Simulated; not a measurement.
**Single-point calculation of MnGa4**

- system: MnGa4 (Im-3m, 5 atoms in the cell)
- method: DFT r2SCAN, scalar-relativistic, plane waves, PAW, no spin polarisation

The structure derives from a Materials Project entry. It belongs to a series of runs on one base structure; here: volume nm: 1.0 V/V0. Figures and captions count atoms from 1; the log counts them from 0 in places.

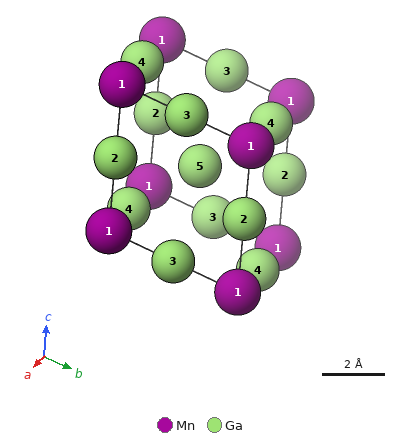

Fig. 1: The input geometry (spheres-only view of the cell of the calculation, seen slightly off an axis; atoms are numbered from 1 in the order of the input). An atom can appear more than once, as a periodic image.

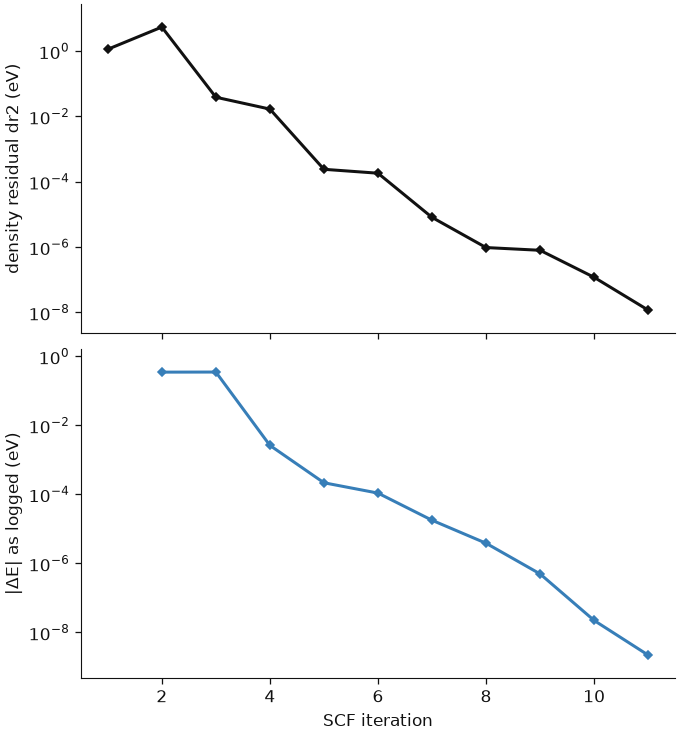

Fig. 2: Convergence of the self-consistent field: density residual dr2 and size of the energy change against the SCF iteration. The residual comes down, with one marked jump up, by a factor of about 5, at step 2.

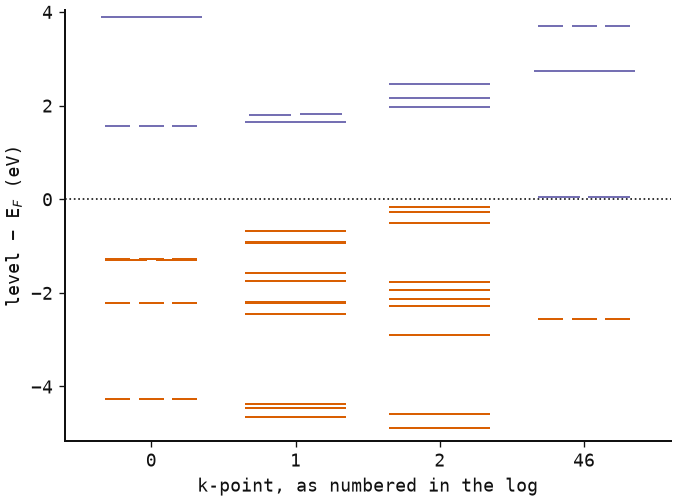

Fig. 3: Kohn–Sham levels near the Fermi level (dotted) at the few k-points that the log prints; levels within 0.02 eV of each other stand side by side. The system is metallic on the full mesh.

The input that produced these results follows, with the program's output.

Input
```yaml
crystal:
  lattice:
    - [-2.77186439, 2.77186439, 2.77186439]
    - [2.77186439, -2.77186439, 2.77186439]
    - [2.77186439, 2.77186439, -2.77186439]
  atoms:
    - { symbol: Mn, position: [0.0, 0.0, 0.0] }
    - { symbol: Ga, position: [0.0, 0.0, 0.5] }
    - { symbol: Ga, position: [0.0, 0.5, 0.0] }
    - { symbol: Ga, position: [0.5, 0.0, 0.0] }
    - { symbol: Ga, position: [0.5, 0.5, 0.5] }
basis:
  ecutwfc: 500
kpoints:
  mp_grid: { grid: [10, 10, 10] }
hamiltonian:
  xc: r2scan
scf:
  occupations: { method: gaussian, width: 0.1 }
  lower_state_search: "off"
output:
  forces: true
  stress: true
  eigenvalues: true
```

Command:
```bash
dft run input.yaml --threads 1 --pin off --max-ram 2560MiB --backend cpu --events-out ev --progress --plain --runs-dir out
```

What the program printed
```
Engine: dft, x86_64-unknown-linux-gnu
Pseudopotentials: kind: paw
Pseudopotential: Mn, paw, valence charge 15, recommended cutoff 500 eV (meta_gga), Mn.paw
Pseudopotential: Ga, paw, valence charge 13, recommended cutoff 500 eV (meta_gga), Ga.paw
Functional definition: r2SCAN
  parameter k0 = 0.174
  parameter k1 = 0.065
  parameter a1 = 4.9479
  exchange = r2scan_x(k0 = k0, k1 = k1, a1 = a1)
  correlation = r2scan_c
Crystal: 5 atoms, lattice volume = 85.188 Å³
Basis set: ecut = 500 eV, 2171 PW (Γ), exchange–correlation on 144×144×144 points (64 copies of the dense FFT grid, shifted against one another)
Bands: 41, of which v1, the nominal top of the filled ones, is band 34 counted from 1 (33 counted from 0)
Symmetry: 48 space group operations
Space group: Im-3m (ITA 229), of the structure as read, at distance tolerance 4.4e-5 Å
k-points: 47 of 1000
Non-local potential: Mn, projectors of the file, l = 0: 3, l = 1: 2, l = 2: 3, l = 3: 1
Non-local potential: Ga, projectors of the file, l = 0: 2, l = 1: 2, l = 2: 3, l = 3: 1
PAW form: soft (Blöchl's): semilocal exchange-correlation on the pseudo side does not see the compensation charge
PAW frozen core: Mn, regenerated for the run's functional (the file was generated under x = pbe(κ = 0.804, μ = 0.2195149727645171), c = pbe(β = 0.06672455060314922))
PAW frozen core: Ga, regenerated for the run's functional (the file was generated under x = pbe(κ = 0.804, μ = 0.2195149727645171), c = pbe(β = 0.06672455060314922))
PAW one-centre angular grid: Mn, 590 points (default); XC on 160 Gauss nodes
PAW one-centre angular grid: Ga, 590 points (default); XC on 160 Gauss nodes
Initial density: superposition of atomic densities (neutral atoms: chi_scale 0, normalization atom), corrected by the library's trained network
Initial wavefunctions: pseudopotential atomic-orbital guess
Functional: x = r2scan, c = r2scan; τ floored in thin density (d = 2e-4 eV/Å³)
SCF iter   1: F=-19064.453588 eV  HF=-19065.493367 eV  |F-HF|=1.04e0  |Δ(HF+E_count)|=         —  Δρ=3.32e-2  dr2=1.14e0  dr2_τ=3.32e-2  ethr=1.77e-3  ⟨swp⟩=5.7  Hψ=6848  notcnv=0
preconditioner: auto → Kerker (q_TF=auto, 2.621 Å⁻¹)  [metal: Δε(μ)=0.042 eV  Ē_g=15.169 eV  σ=0.100 eV  W_gap=0.23  n_scr=18 (ndim 8)  ℏωp=30.9 eV  f_vac=0.006  D(μ)=2.78/eV (n_scr^D=18)]
SCF iter   2: F=-19060.697151 eV  HF=-19065.842815 eV  |F-HF|=5.15e0  |Δ(HF+E_count)|=   3.49e-1  Δρ=7.79e-2  dr2=5.46e0  dr2_τ=4.69e-2  ethr=1.70e-3  ⟨swp⟩=2.9  Hψ=4420  notcnv=0  defer=87  recentre
SCF iter   3: F=-19065.461207 eV  HF=-19065.491803 eV  |F-HF|=3.06e-2  |Δ(HF+E_count)|=   3.51e-1  Δρ=7.00e-3  dr2=3.88e-2  dr2_τ=2.70e-4  ethr=1.70e-3  ⟨swp⟩=2.9  Hψ=2706  notcnv=0  defer=87
SCF iter   4: F=-19065.481840 eV  HF=-19065.494436 eV  |F-HF|=1.26e-2  |Δ(HF+E_count)|=   2.63e-3  Δρ=5.13e-3  dr2=1.68e-2  dr2_τ=2.36e-4  ethr=5.79e-5  ⟨swp⟩=1.5  Hψ=2735  notcnv=0  defer=87
SCF iter   5: F=-19065.494281 eV  HF=-19065.494220 eV  |F-HF|=6.10e-5  |Δ(HF+E_count)|=   2.17e-4  Δρ=7.66e-4  dr2=2.41e-4  dr2_τ=7.74e-6  ethr=2.50e-5  ⟨swp⟩=2.0  Hψ=2319  notcnv=0  defer=87
SCF iter   6: F=-19065.494202 eV  HF=-19065.494329 eV  |F-HF|=1.27e-4  |Δ(HF+E_count)|=   1.09e-4  Δρ=4.16e-4  dr2=1.83e-4  dr2_τ=7.82e-7  ethr=3.60e-7  ⟨swp⟩=2.0  Hψ=3614  notcnv=0  defer=87
SCF iter   7: F=-19065.494348 eV  HF=-19065.494347 eV  |F-HF|=1.36e-6  |Δ(HF+E_count)|=   1.78e-5  Δρ=1.12e-4  dr2=8.14e-6  dr2_τ=8.17e-8  ethr=2.74e-7  ⟨swp⟩=2.0  Hψ=2148  notcnv=0  defer=87
SCF iter   8: F=-19065.494351 eV  HF=-19065.494351 eV  |F-HF|=3.51e-8  |Δ(HF+E_count)|=   3.84e-6  Δρ=3.63e-5  dr2=9.69e-7  dr2_τ=1.31e-8  ethr=1.22e-8  ⟨swp⟩=2.0  Hψ=2184  notcnv=0  defer=87
SCF iter   9: F=-19065.494350 eV  HF=-19065.494351 eV  |F-HF|=7.03e-7  |Δ(HF+E_count)|=   4.96e-7  Δρ=2.81e-5  dr2=7.99e-7  dr2_τ=8.16e-9  ethr=1.45e-9  ⟨swp⟩=2.0  Hψ=2322  notcnv=0  defer=87
SCF iter  10: F=-19065.494351 eV  HF=-19065.494351 eV  |F-HF|=1.03e-7  |Δ(HF+E_count)|=   2.22e-8  Δρ=1.08e-5  dr2=1.19e-7  dr2_τ=1.79e-9  ethr=1.19e-9  ⟨swp⟩=1.1  Hψ=1846  notcnv=0  defer=87
SCF iter  11: F=-19065.494351 eV  HF=-19065.494351 eV  |F-HF|=1.07e-8  |Δ(HF+E_count)|=   2.20e-9  Δρ=3.37e-6  dr2=1.18e-8  dr2_τ=1.28e-10  ethr=1.49e-10  ⟨swp⟩=8.1  Hψ=6545  notcnv=0
SCF 1 converged in 11 iterations: F = -19065.494351 eV  dr2 = 1.18e-8
  greatest PAW one-centre occupation: 1.000 electrons in one spin orbital (limit 2), on the Mn atom at site 0 (counted from 0), in its partial waves of l = 0
SCF converged after 11 iterations
Free energy (F): -19065.494351 eV
Harris-Foulkes:  -19065.494351 eV  (|F-HF|=1.07e-8)
Internal energy: -19065.476310 eV  (E = F + TS)
E sigma→0 (E₀):  -19065.485330 eV
Entropy (-TS):   -0.018041 eV (-3.608 meV/atom)
Fermi energy:    11.220511 eV
--- Per-component energies (eV) ---
  E_band       = -419.179739
  E_kinetic    = 772.440863
  E_local      = -9722.901057  (includes V_loc(G=0)·N_el)
  E_nonlocal   = 1937.563035
  E_hartree    = 4484.126664
  E_xc         = -363.126436
  E_vxc        = -406.034942  (∫ρ·V_xc dr)
  E_paw        = -9312.901961  (= ΣΔE_a)
  E_vpaw       = -1993.030738  (= ΣTr[D̂ρ^β])
  E_aug_tail   = -0.000143  (compensation charges beyond the density's cutoff)
  E_vtau       = 24.522408  (kinetic-family band-sum trace: ∫τ·v_τ [+ j·A + Jᵃ·Aᵃ] dr)
  E_ewald      = -6857.781953
  E_core_change = -2.895323  (= ΣΔE_core)
  E_smearing   = -0.018041  (= −TS)
  E_closure    = -0.000000  (closes the sum)
  Σ components = -19065.494351   (vs F -19065.494351, Δ=0.00e0)
--- Forces (eV/Å), atoms counted from 1 ---
  atom   1  Mn    -0.00000000     0.00000000    -0.00000000
  atom   2  Ga     0.00000000    -0.00000000     0.00000000
  atom   3  Ga     0.00000000    -0.00000000    -0.00000000
  atom   4  Ga     0.00000000     0.00000000     0.00000000
  atom   5  Ga     0.00000000     0.00000000    -0.00000000
  max |Σ_I F_I| component: 1.28e-29 eV/Å
--- Stress (GPa, compression-positive) ---
       -1.013335      -0.000000      -0.000000
       -0.000000      -1.013335      -0.000000
       -0.000000      -0.000000      -1.013335
  P = ⅓ Tr σ = -1.0133 GPa (-10.133 kbar)
--- Band table (eV; the first three rows and the last of 47) ---
  k-point 0: bands = ["-71.1363", "-38.6477", "-38.6477", "-38.6477", "-4.7241", "-4.7241", "-4.6203", "-4.6179", "-4.6179", "-4.5492", "-4.5492", "-4.5492", "-4.3773", "-4.3773", "-4.3773", "-4.3723", "-4.3723", "-4.3723", "-4.2373", "-4.2373", "-4.2373", "-4.0862", "-4.0862", "-4.0862", "-0.4802", "6.9583", "6.9583", "6.9583", "8.9967", "8.9967", "8.9967", "9.9317", "9.9317", "9.9534", "9.9534", "9.9534", "12.7849", "12.7849", "12.7849", "15.1068", "15.8429"]
  k-point 1: bands = ["-71.1363", "-38.6478", "-38.6478", "-38.6477", "-4.7183", "-4.7115", "-4.6118", "-4.6105", "-4.6070", "-4.5520", "-4.5399", "-4.5396", "-4.3812", "-4.3782", "-4.3776", "-4.3755", "-4.3713", "-4.3710", "-4.2438", "-4.2402", "-4.2396", "-4.1040", "-4.0953", "-4.0944", "-0.3776", "6.5632", "6.7508", "6.8560", "8.7617", "8.9956", "9.0311", "9.4682", "9.6371", "10.2749", "10.2971", "10.5399", "12.8649", "13.0139", "13.0306", "15.4518", "16.0562"]
  k-point 2: bands = ["-71.1363", "-38.6482", "-38.6480", "-38.6477", "-4.7022", "-4.6750", "-4.5906", "-4.5887", "-4.5741", "-4.5601", "-4.5136", "-4.5127", "-4.3953", "-4.3929", "-4.3824", "-4.3770", "-4.3640", "-4.3610", "-4.2634", "-4.2483", "-4.2461", "-4.1547", "-4.1209", "-4.1176", "-0.0699", "5.5677", "6.3347", "6.6256", "8.3127", "8.9346", "9.0813", "9.2718", "9.4495", "10.7150", "10.9417", "11.0579", "13.1903", "13.3713", "13.6861", "16.3358", "16.4770"]
  k-point 46: bands = ["-71.1363", "-38.6494", "-38.6494", "-38.6494", "-4.6758", "-4.6758", "-4.6758", "-4.5618", "-4.5618", "-4.5618", "-4.4243", "-4.4243", "-4.4243", "-4.3792", "-4.3792", "-4.3792", "-4.3377", "-4.3377", "-4.3377", "-4.2547", "-4.2547", "-4.2012", "-4.0725", "-4.0725", "3.9429", "3.9429", "3.9429", "5.2833", "6.0192", "6.0192", "8.6716", "8.6716", "8.6716", "11.2617", "11.2617", "13.9585", "14.9116", "14.9116", "14.9116", "18.3711", "18.3711"]
```

Key numbers

- outcome: converged
- space group (tolerance 0.01 Å): Im-3m (229)
- electrons treated: 67
- free energy: −19065.4944 eV
- Fermi energy: 11.221 eV
- gap on the k-point mesh: none (metallic)
- pressure: −1.01 GPa
- largest force (length of the vector): under 0.001 eV/Å
- hardware: 1 thread of Intel Xeon @ 2.50GHz (Skylake/Cascade Lake), 189 GiB of memory available, shared host
- wall time: 53 s
- peak memory: 0.69 GiB

Notes

The run has no spin polarisation, so a magnetic state may lie lower.
